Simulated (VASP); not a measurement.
# A VASP study of MoSe2 (AM05): structure first, properties next, part 3 of 10

How well does AM05 reproduce what experiment finds for MoSe2? The cell is relaxed first, and properties follow on it. The start is a cell from a database of measured crystal structures.

VASP 6.6.1, plane waves and PAW; the level of theory is named at each step.

So far, gap on the k-mesh (eV): step 2 (full relaxation (AM05)) 1.22; step 3 (second relaxation) 1.26. The relaxed cell has a = 3.265, c = 13.769 Å (conventional setting).

The database entry behind the starting cell has ideal inner coordinates that were not refined, so it need not match the best structure at ambient conditions.

**5. Band structure (AM05)**

Level of this step: AM05; plane waves and PAW (Mo_sv, Se) (VASP).

Levels along the symmetry lines show where the bands peak and cross; KPOINTS_OPT computes them in the converged potential.

INCAR reads:

```
SYSTEM = MoSe2
PREC = Accurate
ENCUT = 400
EDIFF = 1E-06
NELM = 100
ISMEAR = 0
SIGMA = 0.05
LREAL = .FALSE.
ALGO = Normal
GGA = AM
NBANDS = 42
LORBIT = 11
LWAVE = .FALSE.
LCHARG = .FALSE.
KPAR = 4
```

POSCAR reads:

```
MoSe2
1.0
    3.2649915246      0.0000000000      0.0000000000
   -1.6324957624      2.8275656034      0.0000000000
    0.0000000000      0.0000000000     13.7693062551
Mo Se
2 4
Direct
    0.3333333333      0.6666666667      0.2500000000
    0.6666666667      0.3333333333      0.7500000000
    0.3333333333      0.6666666667      0.6292567208
    0.6666666667      0.3333333333      0.1292567208
    0.3333333333      0.6666666667      0.8707432792
    0.6666666667      0.3333333333      0.3707432792
```

KPOINTS reads:

```
Automatic mesh
0
Gamma
8 8 2
0 0 0
```

KPOINTS_OPT reads:

```
Line mode
16
Line-mode
Reciprocal
  0.00000000   0.00000000   0.00000000 GAMMA
  0.50000000   0.00000000   0.00000000 M

  0.50000000   0.00000000   0.00000000 M
  0.33333333   0.33333333   0.00000000 K

  0.33333333   0.33333333   0.00000000 K
  0.00000000   0.00000000   0.00000000 GAMMA

  0.00000000   0.00000000   0.00000000 GAMMA
  0.00000000   0.00000000   0.50000000 A

  0.00000000   0.00000000   0.50000000 A
  0.50000000   0.00000000   0.50000000 L

  0.50000000   0.00000000   0.50000000 L
  0.33333333   0.33333333   0.50000000 H

  0.33333333   0.33333333   0.50000000 H
  0.00000000   0.00000000   0.50000000 A

  0.50000000   0.00000000   0.50000000 L
  0.50000000   0.00000000   0.00000000 M

  0.33333333   0.33333333   0.00000000 K
  0.33333333   0.33333333   0.50000000 H
```

PAW data sets: Mo_sv and Se (PBE family, release 64).

Started as:

```bash
$ mpirun -np 4 vasp_std
```

The program printed:

```text
[... set-up lines as in an earlier step ...]
 entering main loop
       N       E                     dE             d eps       ncg     rms          rms(c)
DAV:   1     0.360007129890E+03    0.36001E+03   -0.24525E+04  1888   0.935E+02
DAV:   2    -0.264501142895E+02   -0.38646E+03   -0.36965E+03  2022   0.277E+02
DAV:   3    -0.435927514655E+02   -0.17143E+02   -0.16874E+02  2030   0.534E+01
DAV:   4    -0.437966860607E+02   -0.20393E+00   -0.20364E+00  1964   0.594E+00
DAV:   5    -0.437984403594E+02   -0.17543E-02   -0.17537E-02  1980   0.577E-01    0.271E+01
DAV:   6    -0.424268023592E+02    0.13716E+01   -0.61114E+00  1774   0.149E+01    0.737E+00
DAV:   7    -0.421124874387E+02    0.31431E+00   -0.37890E+00  1706   0.104E+01    0.689E+00
DAV:   8    -0.417201917532E+02    0.39230E+00   -0.54571E-01  1746   0.471E+00    0.165E+00
DAV:   9    -0.417215503893E+02   -0.13586E-02   -0.99844E-02  1970   0.125E+00    0.108E+00
DAV:  10    -0.417185375828E+02    0.30128E-02   -0.12221E-02  1812   0.634E-01    0.165E-01
DAV:  11    -0.417188405804E+02   -0.30300E-03   -0.73984E-04  1856   0.116E-01    0.760E-02
DAV:  12    -0.417189342925E+02   -0.93712E-04   -0.84757E-05  1764   0.356E-02    0.258E-02
DAV:  13    -0.417189845115E+02   -0.50219E-04   -0.72949E-05  1786   0.322E-02    0.176E-02
DAV:  14    -0.417189887251E+02   -0.42136E-05   -0.76514E-06  1726   0.131E-02    0.335E-03
DAV:  15    -0.417189900912E+02   -0.13661E-05   -0.16419E-06  1516   0.454E-03    0.389E-03
DAV:  16    -0.417189901891E+02   -0.97950E-07   -0.18463E-07  1240   0.179E-03
   1 F= -.41718990E+02 E0= -.41718990E+02  d E =-.245547E-17
 Start KPOINTS_OPT (optional k-point list driver)
k-point batch [1-20\144]
       N       E                     dE             ncg
DAV:   1    -0.312663775684E+04   -0.22258E+05     1896
DAV:   2    -0.107799396908E+05   -0.76533E+04     2028
DAV:   3    -0.111042727106E+05   -0.32433E+03     2002
DAV:   4    -0.111080698102E+05   -0.37971E+01     1922
DAV:   5    -0.111081018275E+05   -0.32017E-01     1924
DAV:   6    -0.111081022975E+05   -0.46994E-03     1982
DAV:   7    -0.111081023063E+05   -0.88521E-05     1944
DAV:   8    -0.111081023065E+05   -0.18294E-06     1358
[...]
k-point batch [141-144\144]
       N       E                     dE             ncg
DAV:   1     0.281640081963E+05   -0.83020E+04      384
DAV:   2     0.267097910901E+05   -0.14542E+04      386
DAV:   3     0.266461656904E+05   -0.63625E+02      416
DAV:   4     0.266454303263E+05   -0.73536E+00      360
DAV:   5     0.266454249425E+05   -0.53839E-02      380
DAV:   6     0.266454248725E+05   -0.69935E-04      360
DAV:   7     0.266454248713E+05   -0.12569E-05      368
DAV:   8     0.266454248712E+05   -0.30483E-07      264
```

Elapsed: 1.7 min, on 4 MPI ranks of Intel Xeon Platinum 8375C at 2.90GHz (Ice Lake), shared host; peak memory 1.1 GiB.

Parts of OUTCAR (step 5):

```text
   k-points           NKPTS =     20   k-points in BZ     NKDIM =     20   number of bands    NBANDS=     42

   NELECT =      52.0000    total number of electrons

 E-fermi :   5.8435

 k-point     1 :       0.0000    0.0000    0.0000
  band No.  band energies     occupation
    ...
     22       4.3129      2.00000
     23       4.3129      2.00000
     24       4.4320      2.00000
     25       4.7110      2.00000
     26       5.5601      2.00000
     27       8.4037      0.00000
     28       8.4037      0.00000
     29       8.4321      0.00000
     30       8.4321      0.00000
     31       8.6429      0.00000
    ...

  Total       -0.0333633     -0.0333633      0.0573616      0.0000000      0.0000000      0.0000000
  in kB       -0.4205067     -0.4205067      0.7229774      0.0000000      0.0000000      0.0000000
  external PRESSURE =      -0.0393454 kB  Pullay stress =       0.0000000 kB

 POSITION                                       TOTAL-FORCE (eV/Angst)
 -----------------------------------------------------------------------------------
     -0.00000      1.88504      3.44233         0.000000     -0.000000      0.000000
      1.63250      0.94252     10.32698        -0.000000      0.000000      0.000000
     -0.00000      1.88504      8.66443        -0.000000     -0.000000     -0.001556
      1.63250      0.94252      1.77978         0.000000     -0.000000     -0.001556
     -0.00000      1.88504     11.98953        -0.000000     -0.000000      0.001556
      1.63250      0.94252      5.10488         0.000000     -0.000000      0.001556
 -----------------------------------------------------------------------------------
    total drift:                               -0.000000      0.000000     -0.000000

  FREE ENERGIE OF THE ION-ELECTRON SYSTEM (eV)
  ---------------------------------------------------
  free  energy   TOTEN  =       -41.7189901891 eV

  energy  without entropy=      -41.7189901891  energy(sigma->0) =      -41.71899019

[... 9 parts as in an earlier step ...]

[... 7 further parts left out ...]
```

Spin-orbit coupling is off here; it would split degenerate levels.

This step gave:

```yaml
scf_cycles: 16
bands: 42
fermi_energy: 5.843 eV
pressure: -0.003935 GPa
least_gap_on_mesh_and_path: 1.167 eV
least_direct_gap_on_mesh_and_path: 1.537 eV
conduction_bottom_at_k: 0.1778, 0.1778, 0
least_direct_gap_at_k: 0.3333, 0.3333, 0
```

Electronic bands along the path, in eV, zero at the valence-band top; v1 is the highest filled band, c1 the lowest empty one:

```
    point     v4     v3     v2     v1    c1    c2    c3    c4
        Γ  -1.25  -1.13  -0.85   0.00  2.84  2.84  2.87  2.87
        M  -0.92  -0.89  -0.78  -0.67  1.89  1.91  2.19  2.42
        K  -2.27  -2.27  -0.19  -0.08  1.46  1.46  2.12  2.75
        Γ  -1.25  -1.13  -0.85   0.00  2.84  2.84  2.87  2.87
        A  -1.26  -1.26  -0.22  -0.22  2.86  2.86  2.86  2.86
        L  -0.90  -0.90  -0.73  -0.73  1.90  1.90  2.31  2.31
        H  -2.32  -2.32  -0.14  -0.14  1.46  1.46  2.42  2.42
        A  -1.26  -1.26  -0.22  -0.22  2.86  2.86  2.86  2.86
jump to L  -0.90  -0.90  -0.73  -0.73  1.90  1.90  2.31  2.31
        M  -0.92  -0.89  -0.78  -0.67  1.89  1.91  2.19  2.42
jump to K  -2.27  -2.27  -0.19  -0.08  1.46  1.46  2.12  2.75
        H  -2.32  -2.32  -0.14  -0.14  1.46  1.46  2.42  2.42
```

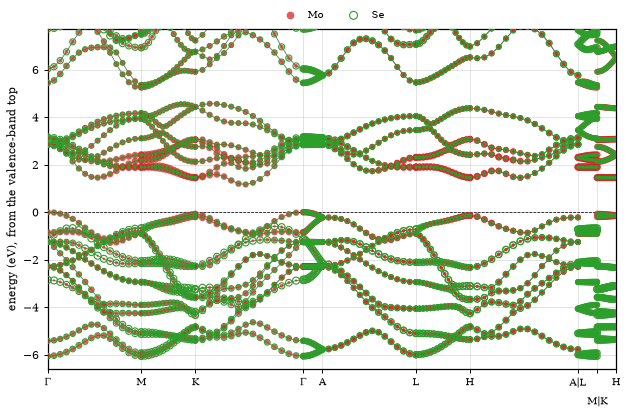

Electronic bands along the path; dots are coloured as in the legend, and their area grows with the weight.

The path lowers the gap by 0.10 eV against the mesh alone, so a band edge lies off the mesh.

**6. Total and projected DOS (AM05)**

A density of states needs more k-points than a total energy; ISMEAR = -5 takes tetrahedra, and LORBIT projects the states on the PAW spheres. The mesh is finer than in the run before.

Changes to INCAR since step 5:

```diff
@@ -5,3 +5,3 @@
 NELM = 100
-ISMEAR = 0
+ISMEAR = -5
 SIGMA = 0.05
@@ -15 +15,2 @@
 KPAR = 4
+NEDOS = 2001
```

POSCAR is that of step 5.

KPOINTS reads:

```
Automatic mesh
0
Gamma
12 12 3
0 0 0
```

Started as:

```bash
$ mpirun -np 4 vasp_std
```

The program printed:

```text
[... set-up lines as in an earlier step ...]
 entering main loop
       N       E                     dE             d eps       ncg     rms          rms(c)
DAV:   1     0.352085816668E+03    0.35209E+03   -0.24764E+04  3632   0.937E+02
DAV:   2    -0.268553665298E+02   -0.37894E+03   -0.36264E+03  3842   0.275E+02
DAV:   3    -0.436011275814E+02   -0.16746E+02   -0.16487E+02  3870   0.528E+01
DAV:   4    -0.437969440191E+02   -0.19582E+00   -0.19557E+00  3752   0.590E+00
DAV:   5    -0.437985932480E+02   -0.16492E-02   -0.16487E-02  3760   0.564E-01    0.271E+01
DAV:   6    -0.424267408106E+02    0.13719E+01   -0.61723E+00  3388   0.149E+01    0.738E+00
DAV:   7    -0.421140039373E+02    0.31274E+00   -0.36759E+00  3252   0.104E+01    0.690E+00
DAV:   8    -0.417208953564E+02    0.39311E+00   -0.54910E-01  3368   0.472E+00    0.165E+00
DAV:   9    -0.417221379132E+02   -0.12426E-02   -0.98977E-02  3786   0.125E+00    0.107E+00
DAV:  10    -0.417192101002E+02    0.29278E-02   -0.12011E-02  3462   0.630E-01    0.164E-01
DAV:  11    -0.417195106924E+02   -0.30059E-03   -0.72289E-04  3596   0.115E-01    0.755E-02
DAV:  12    -0.417196060589E+02   -0.95366E-04   -0.85518E-05  3326   0.355E-02    0.241E-02
DAV:  13    -0.417196554747E+02   -0.49416E-04   -0.73815E-05  3384   0.328E-02    0.176E-02
DAV:  14    -0.417196596679E+02   -0.41932E-05   -0.75733E-06  3328   0.131E-02    0.329E-03
DAV:  15    -0.417196610210E+02   -0.13531E-05   -0.16289E-06  2976   0.456E-03    0.384E-03
DAV:  16    -0.417196611255E+02   -0.10454E-06   -0.17577E-07  2376   0.171E-03
   1 F= -.41719661E+02 E0= -.41719661E+02  d E =0.000000E+00
```

It took 44 s on 4 MPI ranks; peak memory 1.1 GiB; 2.8 min of CPU time.

From OUTCAR (step 6):

```text
   k-points           NKPTS =     38   k-points in BZ     NKDIM =     38   number of bands    NBANDS=     42

   NELECT =      52.0000    total number of electrons

 E-fermi :   5.5604

 k-point     1 :       0.0000    0.0000    0.0000
  band No.  band energies     occupation
    ...
     22       4.3129      2.00000
     23       4.3129      2.00000
     24       4.4319      2.00000
     25       4.7111      2.00000
     26       5.5602      2.00000
     27       8.4037      0.00000
     28       8.4037      0.00000
     29       8.4321      0.00000
     30       8.4321      0.00000
     31       8.6429      0.00000
    ...

  Total       -0.0369564     -0.0369564      0.0561251      0.0000000      0.0000000      0.0000000
  in kB       -0.4657936     -0.4657936      0.7073935      0.0000000      0.0000000      0.0000000
  external PRESSURE =      -0.0747313 kB  Pullay stress =       0.0000000 kB

 POSITION                                       TOTAL-FORCE (eV/Angst)
 -----------------------------------------------------------------------------------
     -0.00000      1.88504      3.44233        -0.000000     -0.000000      0.000000
      1.63250      0.94252     10.32698         0.000000      0.000000      0.000000
     -0.00000      1.88504      8.66443        -0.000000     -0.000000     -0.001604
      1.63250      0.94252      1.77978         0.000000      0.000000     -0.001604
     -0.00000      1.88504     11.98953        -0.000000     -0.000000      0.001604
      1.63250      0.94252      5.10488         0.000000      0.000000      0.001604
 -----------------------------------------------------------------------------------
    total drift:                               -0.000000      0.000000     -0.000000

  FREE ENERGIE OF THE ION-ELECTRON SYSTEM (eV)
  ---------------------------------------------------
  free  energy   TOTEN  =       -41.7196611255 eV

  energy  without entropy=      -41.7196611255  energy(sigma->0) =      -41.71966113

[... 8 parts as in an earlier step ...]

[... 8 further parts left out ...]
```

This step gave:

| Item | Value |
| --- | --- |
| irreducible k-points | 38 |
| Fermi energy | 5.560 eV |
| pressure | -0.007473 GPa |
| conduction bottom at k | 0.1667, 0.1667, 0 |
| gap on the k-mesh | 1.191 eV |
| least direct gap on the k-mesh | 1.537 eV |

The density of states has structure finer than the step of the table below, so its rows give means over 1 eV, whole bins alone (the curve runs from -12.0 to 3.00 eV). Peaks (eV: height): total -5.2: 11.0, -3.9: 12.7, -1.8: 11.1, 2.4: 11.7; Mo d -1.8: 3.79, 1.9: 6.55, 2.2: 6.96, 2.4: 7.13; Se p -5.2: 3.66, -5.1: 3.68, -3.9: 4.16, -1.8: 3.82; Se d -3.9: 0.124, -1.8: 0.135, 2.4: 0.235, 2.8: 0.219.

States under -12.0 eV and over 3.0 eV are left out. The density of states by energy, zero at the valence-band top; means over each step; values in states/eV/cell:

```
energy (eV)  total   Mo d    Se p     Se d
         -7      0      0       0        0
         -6   1.13  0.131   0.368  0.00601
         -5   5.07  0.944    1.70   0.0360
         -4   4.54  0.891    1.51   0.0392
         -3   5.12   1.52    1.77   0.0552
         -2   5.93   1.70    2.16   0.0571
         -1   5.35   1.97    1.62   0.0564
          0   1.05  0.578   0.193  0.00871
          1  0.418  0.217  0.0579  0.00912
          2   7.12   4.34    1.06    0.116
```

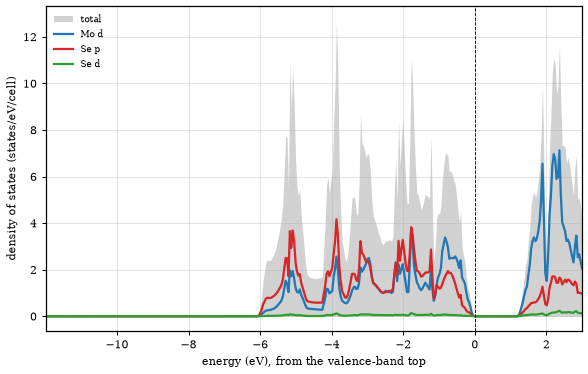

Density of states against energy.

The gap on this mesh is 1.19 eV. In the top eV of the valence band the largest shares in the PAW spheres are Mo d 47 % and Se p 25 %. The rest lies in smaller channels or between the spheres.

[end of part 3 of 10]

[Lines on the potential files, build, host, timing and source positions are cut from VASP's logs without a mark.]

[Logs are printed without paths, hosts, clocks, repeated set-up lines and the standing remarks that a program may print on its own settings, such as how far it seeks lower states.]

[Hosts, paths, dates, database ids (printed as entryN), source tags and the programs' standing remarks are cut or masked in the printed files.]

[A measured line is paired with the nearest computed mode of its activity, which favours agreement.]

[In band tables of VASP the shares of atoms and orbitals are scaled to a sum of 1 inside the atoms' spheres.]
